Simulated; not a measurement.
# The substitutional impurity Tl_Al in AlN (P6_3mc) at charge −2, part 2 of 2

One charge state (−2) of a substitutional impurity in AlN (P6_3mc), run in a cell of 72 host atoms with 1 Al taken out and 1 Tl put in.

Plane-wave PAW DFT, r2SCAN; relaxation and single points of a defect supercell at fixed charge in a uniform background.

So far: The structure; Geometry, r2SCAN.

## 3. Single point on the relaxed structure

Level of this step: plane-wave PAW DFT, r2SCAN; single point of a charged defect supercell on the structure relaxed with r2SCAN; PAW set soft_1.

The relaxed structure is kept and the sampling changed to a 2×2×2 shifted mesh. This run also reports how far each state near the gap is spread.

The sampling is now a 2×2×2 shifted mesh.

The input, qm2.point/input.yaml:

```yaml
crystal:
  checkpoint: "../qm2.relax.run"
  host: checkpoint
total_charge: -2
basis:
  ecutwfc: 500
  xc_grid: 2
hamiltonian:
  xc: r2scan
  pseudopotentials: { kind: paw, paw: { folder: soft_1 } }
kpoints:
  mp_grid: { grid: [2, 2, 2], shift: [0.5, 0.5, 0.5] }
scf:
  occupations: { method: fermi_dirac, width: 0.01 }
  max_iter: 60
output:
  forces: true
  eigenvalues: true
  charged_corrections:
    epsilon: [4.49, 4.49, 4.72]
    static_epsilon: [8.15, 8.15, 9.65]
    defect_position: [0.444444, 0.555556, 0.499602]
  eigenstates: { localisation: true }
  populations: true
checkpoint:
  read: "../qm2.relax.run"
  write: "../qm2.point.run"
  compress: false
  write_wavefunctions: false
  write_every: 100000
```

The run is started by

```sh
$ dft run input.yaml --threads 4 --pin off --max-ram 15073MiB --backend cpu --events-out ev --progress --plain --runs-dir out
```

Numbers of over 12 decimals in the logs are rounded to 6 here.

Log:

```text
[...]
crystal.checkpoint: the structure is that of <dir>, a `relax` run, at its step 11: its result, under r2scan at a charge of -2 e; 72 atoms read, 0 with a starting moment; crystal.structure_sha256 for this input is
[...]
Crystal: 72 atoms, lattice volume = 748.907 Å³
Basis set: ecut = 500 eV, 18913 PW (Γ), exchange–correlation on 144×144×150 points (8 copies of the dense FFT grid, shifted against one another)
Bands: 222, of which v1, the nominal top of the filled ones, is band 150 counted from 1 (149 counted from 0)
Symmetry: 1 space group operations
[...]
k-points: 4 of 8 (time reversal used)
[...]
Stability of the state it starts from, as read at its close in the unpolarized treatment: not read negative (Ritz values of 1 − χ₀K, real part plus size of imaginary part, from 0.98 to 1.5, by its mixing steps under no symmetry)
[...]
SCF iter   7: F=-44317.437601 eV  HF=-44317.437601 eV  |F-HF|=5.33e-9  |Δ(HF+E_count)|=   1.94e-8  Δρ=1.36e-6  dr2=1.24e-8  dr2_τ=1.95e-9  ethr=3.33e-11  ⟨swp⟩=11.5  Hψ=3644  notcnv=0
SCF 1 converged in 7 iterations: F = -44317.437601 eV  dr2 = 1.24e-8
[...]
SCF converged after 7 iterations
Free energy (F): -44317.437601 eV
[...]
Internal energy: -44317.437601 eV  (E = F + TS)
E sigma→0 (E₀):  -44317.437601 eV
Fermi energy:    11.481453 eV
[...]
--- Forces (eV/Å), atoms counted from 1 ---
  atom   1  Al     0.01633754    -0.02470386    -0.03325918
  atom   2  Al    -0.04075698     0.02264876    -0.02073120
  [... 7 atoms left out ...]
  atom  10  Al    -0.02259949    -0.00025766    -0.02437806
  atom  11  N      0.03050608     0.03774044     0.00246476
  [... 14 atoms left out ...]
  atom  26  Al    -0.01112198     0.01243708    -0.02734747
  [... 7 atoms left out ...]
  atom  34  Tl     0.00250319     0.00183231     0.00978957
  atom  35  N      0.05906649    -0.03789294     0.02451733
  [... 4 atoms left out ...]
  atom  40  N     -0.04124870     0.02557989     0.07310527
  [... 1 atom left out ...]
  atom  42  Al    -0.00974417     0.01533869    -0.02399438
  atom  43  N     -0.02555315    -0.04339740     0.00491641
  [... 14 atoms left out ...]
  atom  58  Al    -0.01312762     0.00443052    -0.02639936
  [... 7 atoms left out ...]
  atom  66  Al    -0.04030697     0.02295059    -0.02146504
  [... 6 atoms left out ...]
  max |Σ_I F_I| component: 2.45e-2 eV/Å
[...]
F Makov-Payne    = n/a  (the rows are of the electrons' constant alone; dft place-levels tells what screens the charge)
[...]
--- Band table (eV) ---
[...]
[... further k-points left out ...]
--- Löwdin populations: 72 sites ---
  site symbol       q [e]
     0     Al      1.8761
     1     Al      1.8858
  [... 7 atoms left out ...]
     9     Al      1.8865
    10      N      6.0681
  [... 14 atoms left out ...]
    25     Al      1.8852
  [... 7 atoms left out ...]
    33     Tl     12.7140
    34      N      6.0658
  [... 4 atoms left out ...]
    39      N      6.1247
  [... 1 atom left out ...]
    41     Al      1.8865
    42      N      6.0681
  [... 14 atoms left out ...]
    57     Al      1.8852
  [... 7 atoms left out ...]
    65     Al      1.8857
  [... 6 atoms left out ...]
  spilling = 0.008471 (of n_electrons = 300.000000)
```

The job ended after 82 s (4 threads of Arm Neoverse V2, shared host; peak memory 4.1 GiB; 5.1 min of CPU time).

Under r2SCAN at a 2×2×2 shifted mesh the largest force component on this structure is 0.07 eV/Å.

From eigenstates.tsv, first k-point; energies on the run's zero. The participation number counts the atoms that a state is spread over, of 72; bands count from 0.

```
spin  band  energy (eV)  occupation  participation  largest share on  share
both   144        7.035        2.00           11.9               N40   0.19
both   145        7.067        2.00           15.1               N36   0.19
both   146        7.214        2.00           13.1               N11   0.18
both   147        7.476        2.00           11.1               N40   0.25
both   148        7.573        2.00            7.8               N35   0.29
both   149       10.290        2.00            7.7              Tl34   0.25
both   150       12.731        0.00           25.7              Tl34   0.13
both   151       12.921        0.00           24.8              Tl34   0.14
both   152       13.224        0.00           61.6              Al22   0.03
both   153       13.299        0.00           64.2              Al45   0.03
both   154       13.396        0.00           61.5              Al22   0.03
```

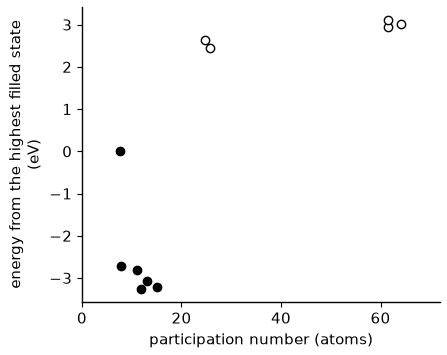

States next to the filling edge at the first k-point: energy against spread. Filled marks are occupied, open marks empty.

Under r2SCAN at the first k-point of a 2×2×2 shifted mesh, the highest filled state is spread over 8 of 72 atoms, and the lowest empty one, 2.44 eV above it, is spread over 26 of 72 atoms.

Löwdin populations of the atoms near the centre, and their excess over far atoms of the same element, which can also hold differences between inequivalent host sites (the log counts sites from 0):

| atom | distance from the centre (Å) | electrons | excess |
| --- | --- | --- | --- |
| Tl34 | 0.17 | 12.714 | - |
| N35 | 2.22 | 6.066 | -0.020 |
| N43 | 2.25 | 6.068 | -0.018 |
| N11 | 2.26 | 6.068 | -0.018 |
| N40 | 2.79 | 6.125 | 0.039 |
| Al58 | 3.10 | 1.885 | 0.008 |
| Al26 | 3.10 | 1.885 | 0.008 |
| Al42 | 3.10 | 1.886 | 0.010 |

From the caveats of place-levels on the r2SCAN run of this state at a 2×2×2 shifted mesh, each cut to its opening words:

- charge −2: it parts from the run that its charge is read beside by 2 carriers, of which the mean alone is read, by its potential at epsilon [4.49, 4.49, 4.72], taken for [...]
- charge −2: the far atoms show a dipole or second moment of the defect's charge, for which the correction takes or leaves out 0.061 eV: further moments aren't read, and [...]

## 4. Results

| Quantity | Value |
| --- | --- |
| charge | −2 |
| total moment | none, the run has no spin polarisation |
| energy gained in the first finished relaxation of this state as set up | 8.90 eV, from the randomly displaced start |
| largest displacement from the ideal sites | 0.89 Å |
| neighbours of Tl34 | N 2.30, N 2.31, N 2.31, N 2.62, Al 3.03, Al 3.03, Al 3.05 Å |
| correction by place-levels, image charge and alignment (r2SCAN) | 0.31 eV |
| move of Tl34 off its site | 0.17 Å |
| highest filled state at the first k-point | spread over 8 of 72 atoms |
| lowest empty state at the first k-point | 2.44 eV above it, spread over 26 of 72 atoms |

In words: At charge −2 the cell relaxes by 8.90 eV from its start (a figure that depends in part on that start) in its first finished relaxation; after the last one (r2SCAN) atoms stand up to 0.89 Å from the ideal sites; at the first k-point the highest filled state is spread over 8 of 72 atoms and the lowest empty one lies 2.44 eV above it. place-levels (r2SCAN) holds charge −2 at 0 μB, and puts (−1/−2) at 4.15 eV (no change of the lowest state) above the valence top, with a gap of 4.88 eV. The energy fell by 8.896 eV from the randomly displaced start; against the sites as typed, N40 ends farthest off, by 0.89 Å, once the mean shift is taken out. Against a neutral run at the same places, place-levels reads the difference in charge as narrow (1.54 Å where it is widest against the cell, wide from 1.72 Å); the carrier so read can be that of either run. Keep in mind: r2SCAN makes the gap too small and tends to spread out bound carriers; spin–orbit coupling, which can matter with heavy atoms, is left out.

[Logs are printed without paths, hosts, clocks, repeated set-up lines and the standing remarks that a program may print on its own settings, such as how far it seeks lower states.]

[Hosts, paths, dates, database ids (printed as entryN), source tags and the programs' standing remarks are cut or masked in the printed files.]

[A defect's name tells the site on which it was built; relaxed atoms can leave that site.]

[For some hosts the program warned that the k-mesh of the response run may be too coarse for force constants and the static dielectric constant; such warnings are not shown here.]
